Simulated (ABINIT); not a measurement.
**K2S (Fm-3m): G0W0 in ABINIT against the exchange cutoff**

Wanted: the cheapest exchange cutoff that holds the gap of K2S (Fm-3m).

Method: PBE and many-body steps on it, plane waves, in ABINIT 10.8.3.

**1. The structure**

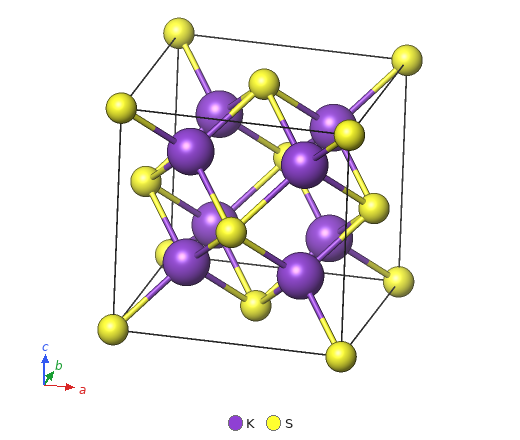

Start, viewed slightly off an axis; potassium purple, sulfur yellow. This picture shows the conventional cell, with its axes. Some periodic images of atoms are drawn too.

The cell and positions come from the Crystallography Open Database and are kept as given unless a step says otherwise.

**2. Screening, 2×2×2 mesh, 53 bands, screening to 106.1 eV**

This step: ABINIT 10.8.3; RPA screening on PBE, plane waves, norm-conserving pseudopotentials.

The RPA dielectric matrix is built and inverted for each q.

run.abi

```
acell 3*1.0 Angstrom
rprim 
  -0.000000000000 3.695500000000 3.695500000000
  3.695500000000 -0.000000000000 3.695500000000
  3.695500000000 3.695500000000 -0.000000000000
ntypat 2
znucl 19 16
natom 3
typat 1 1 2
xred 
  0.250000000000 0.250000000000 0.250000000000
  0.750000000000 0.750000000000 0.750000000000
  0.000000000000 0.000000000000 0.000000000000
pp_dirpath "pseudos"
pseudos "K.upf, S.upf"
ecut 33
ngkpt 2 2 2
nshiftk 1
shiftk 0 0 0
kptopt 1
chksymbreak 0
istwfk *1
occopt 1
irdwfk 1
optdriver 3
nband 53
ecuteps 3.9
inclvkb 2
awtr 1
symchi 1
indata_prefix "in"
outdata_prefix "out"
tmpdata_prefix "tmp"
```

On the command line:

```
$ OMP_NUM_THREADS=1 mpirun -n 4 abinit run.abi > log
```

Log:

```text
.Version 10.8.3 of ABINIT. v10.8.2 released Aug 2026.

 Symmetries : space group Fm -3 m (#225); Bravais cF (face-center cubic)
[... echo of the input left out ...]
== DATASET  1 ==================================================================
-   mpi_nproc: 4, omp_nthreads: 1 (-1 if OMP is not activated)

--- !DatasetInfo
iteration_state: {dtset: 1, }
dimensions: {natom: 3, nkpt: 3, mband: 53, nsppol: 1, nspinor: 1, nspden: 1, mpw: 6218, }
cutoff_energies: {ecut:  33.0, pawecutdg:  -1.0, }
electrons: {nelect:   2.40000000E+01, charge:   0.00000000E+00, occopt:   1.00000000E+00, tsmear:   1.00000000E-02, }

 SCREENING: Calculation of the susceptibility and dielectric matrices

 Based on a program developped by R.W. Godby, V. Olevano, G. Onida, and L. Reining.
 Incorporated in ABINIT by V. Olevano, G.-M. Rignanese, and M. Torrent.
.Using double precision arithmetic ; gwpc =  8

[... cell and pseudopotentials left out ...]
--------------------------------------------------------------------------------

 ==== K-mesh for the wavefunctions ====
 Number of points in the irreducible wedge :     3
[... list of points left out ...]
 Together with 48 symmetry operations and time-reversal symmetry
 yields     8 points in the full Brillouin Zone.

 ==== Q-mesh for the screening function ====
 Number of points in the irreducible wedge :     3
[... list of points left out ...]
 Together with 48 symmetry operations and time-reversal symmetry
 yields     8 points in the full Brillouin Zone.

 setmesh: FFT mesh size selected  =    36x   36x   36
          total number of points  =        46656

 vcoul_init : cutoff-mode = AUXILIARY_FUNCTION
 q-points for optical limit:   1
     1)      0.000010    0.000020    0.000030

- screening: taking advantage of time-reversal symmetry
- Maximum band index for partially occupied states nbvw = 12
- Remaining bands to be divided among processors   nbcw = 41
- Number of bands treated by each node ~10

 Number of electrons calculated from density =   24.0000; Expected =   24.0000
 average of density, n =  0.035234
 r_s =    1.8923
 omega_plasma =   18.1067 [eV]

 calculating chi0 at frequencies [eV] :
  1    0.000000E+00    0.000000E+00
  2    0.000000E+00    1.810665E+01

--------------------------------------------------------------------------------
  q-point number  1        q = ( 0.000000, 0.000000, 0.000000) [r.l.u.]
--------------------------------------------------------------------------------
[... chi0 elements left out ...]
 For q-point:  0.000010 0.000020 0.000030
  dielectric constant =   3.5004
  dielectric constant without local fields =   4.2826

  Average fulfillment of the sum rule on Im[epsilon] for q-point    1 :     48.64  [%]
[... wings left out ...]
  q-point number  2        q = ( 0.500000, 0.000000, 0.000000) [r.l.u.]
--------------------------------------------------------------------------------
[... chi0 elements left out ...]
  Average fulfillment of the sum rule on Im[epsilon] for q-point    2 :     58.47  [%]

 [... 1 further q-points ...]
```

The job ended after 4.2 s (4 MPI ranks of Arm Neoverse V2, shared host; peak memory 0.65 GiB; 16 s of CPU time).

This step gave:

- ε∞ with local fields, on this mesh, along the program's q direction: 3.500
- the same without local fields: 4.283
- plasma frequency: 18.11 eV
- plane waves in the screening matrix: 259

Local fields lower ε∞ by 18 %. On a Γ-centred mesh this coarse the value itself is usually too large, while a short band sum pulls it down.

**3. 3.3 Ha**

This step: G0W0 on PBE, plane waves, norm-conserving pseudopotentials.

Changes to run.abi since step 2:

```diff
@@ -24,8 +24,17 @@
 irdwfk 1
-optdriver 3
+optdriver 4
 nband 53
+gwcalctyp 0
+ecutsigx 3.3
+symsigma 1
+nkptgw 2
+kptgw 
+  0.5000000000 0.5000000000 0.0000000000
+  0.0000000000 0.0000000000 0.0000000000
+bdgw 
+  11 14
+  10 15
 ecuteps 3.9
-inclvkb 2
-awtr 1
-symchi 1
+irdscr 1
+ppmodel 1
 indata_prefix "in"
```

Log:

```text
.Version 10.8.3 of ABINIT. v10.8.2 released Aug 2026.

 Symmetries : space group Fm -3 m (#225); Bravais cF (face-center cubic)
[... echo of the input left out ...]
== DATASET  1 ==================================================================
-   mpi_nproc: 4, omp_nthreads: 1 (-1 if OMP is not activated)

--- !DatasetInfo
iteration_state: {dtset: 1, }
dimensions: {natom: 3, nkpt: 3, mband: 53, nsppol: 1, nspinor: 1, nspden: 1, mpw: 6218, }
cutoff_energies: {ecut:  33.0, pawecutdg:  -1.0, }
electrons: {nelect:   2.40000000E+01, charge:   0.00000000E+00, occopt:   1.00000000E+00, tsmear:   1.00000000E-02, }

 SIGMA: Calculation of the GW corrections

 Based on a program developped by R.W. Godby, V. Olevano, G. Onida, and L. Reining.
 Incorporated in ABINIT by V. Olevano, G.-M. Rignanese, and M. Torrent.
.Using double precision arithmetic ; gwpc =  8

[... cell and pseudopotentials left out ...]
--------------------------------------------------------------------------------

 ==== K-mesh for the wavefunctions ====
 Number of points in the irreducible wedge :     3
[... list of points left out ...]
 Together with 48 symmetry operations and time-reversal symmetry
 yields     8 points in the full Brillouin Zone.

 ==== Q-mesh for screening function ====
 Number of points in the irreducible wedge :     3
[... list of points left out ...]
 Together with 48 symmetry operations and time-reversal symmetry
 yields     8 points in the full Brillouin Zone.

 vcoul_init : cutoff-mode = AUXILIARY_FUNCTION
 q-points for optical limit:   1
     1)      0.000010    0.000020    0.000030
 setmesh: FFT mesh size selected  =    36x   36x   36
          total number of points  =        46656

 Number of electrons calculated from density =   24.0000; Expected =   24.0000
 average of density, n =  0.035234
 r_s =    1.8923
 omega_plasma =   18.1067 [eV]

 === KS Band Gaps ===
  >>>> For spin  1
   Minimum direct gap =   2.5968 [eV], located at k-point      :   0.0000  0.0000  0.0000
   Fundamental gap    =   2.3953 [eV], Top of valence bands at :   0.5000  0.5000  0.0000
                                       Bottom of conduction at :   0.0000  0.0000  0.0000
 SIGMA fundamental parameters:
 PLASMON POLE MODEL  1
 number of plane-waves for SigmaX                  181
 number of plane-waves for SigmaC and W            181
 number of plane-waves for wavefunctions          6183
 number of bands                                    53
 number of independent spin polarizations            1
 number of spinorial components                      1
 number of k-points in IBZ                           3
 number of q-points in IBZ                           3
 number of symmetry operations                      48
 number of k-points in BZ                            8
 number of q-points in BZ                            8
 number of frequencies for dSigma/dE                 9
 frequency step for dSigma/dE [eV]                0.25
 number of omega for Sigma on real axis              0
 max omega for Sigma on real axis  [eV]           0.00
 zcut for avoiding poles [eV]                     0.10

 EPSILON^-1 parameters (SCR file):
 dimension of the eps^-1 matrix on file            259
 dimension of the eps^-1 matrix used               181
 number of plane-waves for wavefunctions          6183
 number of bands                                    53
 number of q-points in IBZ                           3
 number of frequencies                               2
 number of real frequencies                          1
 number of imag frequencies                          1

 matrix elements of self-energy operator (all in [eV])

 Perturbative Calculation

--- !SelfEnergy_ee
iteration_state: {dtset: 1, }
kpoint     : [   0.500,    0.500,    0.000, ]
spin       : 1
KS_gap     :    3.516
QP_gap     :    4.740
Delta_QP_KS:    1.224
data: !SigmaeeData |
     Band     E0 <VxcDFT>   SigX SigC(E0)      Z dSigC/dE  Sig(E)    E-E0       E
       11   1.680 -12.042 -14.726   2.264   0.789  -0.267 -12.374  -0.331   1.349
       12   1.680 -12.042 -14.726   2.264   0.789  -0.267 -12.374  -0.331   1.349
       13   5.196  -5.893  -2.239  -2.600   0.846  -0.181  -5.001   0.893   6.089
       14   6.983  -8.456  -3.349  -2.735   0.839  -0.192  -6.467   1.989   8.972

--- !SelfEnergy_ee
iteration_state: {dtset: 1, }
kpoint     : [   0.000,    0.000,    0.000, ]
spin       : 1
KS_gap     :    2.597
QP_gap     :    3.839
Delta_QP_KS:    1.242
data: !SigmaeeData |
     Band     E0 <VxcDFT>   SigX SigC(E0)      Z dSigC/dE  Sig(E)    E-E0       E
       10   1.479 -11.640 -14.354   2.232   0.790  -0.266 -12.021  -0.381   1.098
       11   1.479 -11.640 -14.354   2.232   0.790  -0.266 -12.021  -0.381   1.098
       12   1.479 -11.640 -14.354   2.232   0.790  -0.266 -12.021  -0.381   1.098
       13   4.075  -6.259  -2.561  -2.676   0.843  -0.186  -5.397   0.862   4.937
       14   7.147  -8.988  -3.544  -2.681   0.838  -0.193  -6.672   2.315   9.462
       15   7.147  -8.988  -3.544  -2.681   0.838  -0.193  -6.672   2.315   9.462

== END DATASET(S) ==============================================================
================================================================================

 -outvars: echo values of variables after computation  --------
           etotal      0.0000000000E+00
            nband          53
             nkpt           3
          spgroup         225
 [... the other variables as echoed above ...]

 Calculation completed.
```

The job ended after 3.2 s (4 MPI ranks; peak memory 0.59 GiB; 12 s of CPU time).

This step gave:

- G0W0 gap on the points computed: 3.588 eV
- starting gap on the mesh: 2.395 eV
- k of the valence top: 0.5, 0.5, 0
- k of the conduction bottom: 0, 0, 0
- Z at the valence top: 0.789
- Z at the conduction bottom: 0.843
- least direct G0W0 gap on the computed points: 3.839 eV

**4. 6.6 Ha**

Changes to run.abi since step 3:

```diff
@@ -27,3 +27,3 @@
 gwcalctyp 0
-ecutsigx 3.3
+ecutsigx 6.6
 symsigma 1
```

Log:

```text
.Version 10.8.3 of ABINIT. v10.8.2 released Aug 2026.

 Symmetries : space group Fm -3 m (#225); Bravais cF (face-center cubic)
[... echo of the input left out ...]
== DATASET  1 ==================================================================
-   mpi_nproc: 4, omp_nthreads: 1 (-1 if OMP is not activated)

--- !DatasetInfo
iteration_state: {dtset: 1, }
dimensions: {natom: 3, nkpt: 3, mband: 53, nsppol: 1, nspinor: 1, nspden: 1, mpw: 6218, }
cutoff_energies: {ecut:  33.0, pawecutdg:  -1.0, }
electrons: {nelect:   2.40000000E+01, charge:   0.00000000E+00, occopt:   1.00000000E+00, tsmear:   1.00000000E-02, }

 SIGMA: Calculation of the GW corrections

 Based on a program developped by R.W. Godby, V. Olevano, G. Onida, and L. Reining.
 Incorporated in ABINIT by V. Olevano, G.-M. Rignanese, and M. Torrent.
.Using double precision arithmetic ; gwpc =  8

[... cell and pseudopotentials left out ...]
--------------------------------------------------------------------------------

 ==== K-mesh for the wavefunctions ====
 Number of points in the irreducible wedge :     3
[... list of points left out ...]
 Together with 48 symmetry operations and time-reversal symmetry
 yields     8 points in the full Brillouin Zone.

 ==== Q-mesh for screening function ====
 Number of points in the irreducible wedge :     3
[... list of points left out ...]
 Together with 48 symmetry operations and time-reversal symmetry
 yields     8 points in the full Brillouin Zone.

 vcoul_init : cutoff-mode = AUXILIARY_FUNCTION
 q-points for optical limit:   1
     1)      0.000010    0.000020    0.000030
 setmesh: FFT mesh size selected  =    40x   40x   40
          total number of points  =        64000

 Number of electrons calculated from density =   24.0000; Expected =   24.0000
[...]
number of omega for Sigma on real axis              0
 max omega for Sigma on real axis  [eV]           0.00
 zcut for avoiding poles [eV]                     0.10

 EPSILON^-1 parameters (SCR file):
 dimension of the eps^-1 matrix on file            259
 dimension of the eps^-1 matrix used               259
 number of plane-waves for wavefunctions          6183
 number of bands                                    53
 number of q-points in IBZ                           3
 number of frequencies                               2
 number of real frequencies                          1
 number of imag frequencies                          1

 matrix elements of self-energy operator (all in [eV])

 Perturbative Calculation

--- !SelfEnergy_ee
iteration_state: {dtset: 1, }
kpoint     : [   0.500,    0.500,    0.000, ]
spin       : 1
KS_gap     :    3.516
QP_gap     :    4.784
Delta_QP_KS:    1.268
data: !SigmaeeData |
     Band     E0 <VxcDFT>   SigX SigC(E0)      Z dSigC/dE  Sig(E)    E-E0       E
       11   1.680 -12.042 -15.001   2.262   0.788  -0.269 -12.591  -0.548   1.132
       12   1.680 -12.042 -15.001   2.262   0.788  -0.269 -12.591  -0.548   1.132
       13   5.196  -5.893  -2.444  -2.599   0.846  -0.182  -5.174   0.720   5.916
[...]
--- !SelfEnergy_ee
iteration_state: {dtset: 1, }
kpoint     : [   0.000,    0.000,    0.000, ]
spin       : 1
KS_gap     :    2.597
QP_gap     :    3.835
Delta_QP_KS:    1.238
data: !SigmaeeData |
     Band     E0 <VxcDFT>   SigX SigC(E0)      Z dSigC/dE  Sig(E)    E-E0       E
[...]
14   7.147  -8.988  -3.934  -2.662   0.838  -0.194  -6.984   2.003   9.151
       15   7.147  -8.988  -3.934  -2.662   0.838  -0.194  -6.984   2.003   9.151

== END DATASET(S) ==============================================================
================================================================================

 -outvars: echo values of variables after computation  --------
           etotal      0.0000000000E+00
            nband          53
             nkpt           3
          spgroup         225
 [... the other variables as echoed above ...]

 Calculation completed.
```

Run time: 3.9 s. Hardware: 4 MPI ranks; peak memory 0.59 GiB; 15 s of CPU time.

Numbers from this step:

* G0W0 gap on the points computed: 3.629 eV
* starting gap on the mesh: 2.395 eV
* k of the valence top: 0.5, 0.5, 0
* k of the conduction bottom: 0, 0, 0
* Z at the valence top: 0.788
* Z at the conduction bottom: 0.843
* least direct G0W0 gap on the computed points: 3.834 eV

(Part 1 of 2 ends here.)

[Paths, hosts, dates, memory and timing lines, banners, echoed tables and standing remarks are left out of the program output.]

[Logs are printed without paths, hosts, clocks, repeated set-up lines and the standing remarks that a program may print on its own settings, such as how far it seeks lower states.]

[Runs of the session that timed out or met a known fault of the program may be left out.]

[Hosts, paths, dates, database ids (printed as entryN), source tags and the programs' standing remarks are cut or masked in the printed files.]

[G0W0 gaps are taken among the corrected bands and points alone; a level outside them can change the order at an edge.]

[Where the unnamed code stands beside ABINIT at settings called matched, ABINIT's density can come from a denser mesh and the files from another edition; pairs whose starting gaps differed by over 0.03 eV were left out, so agreement reads better than it is.]
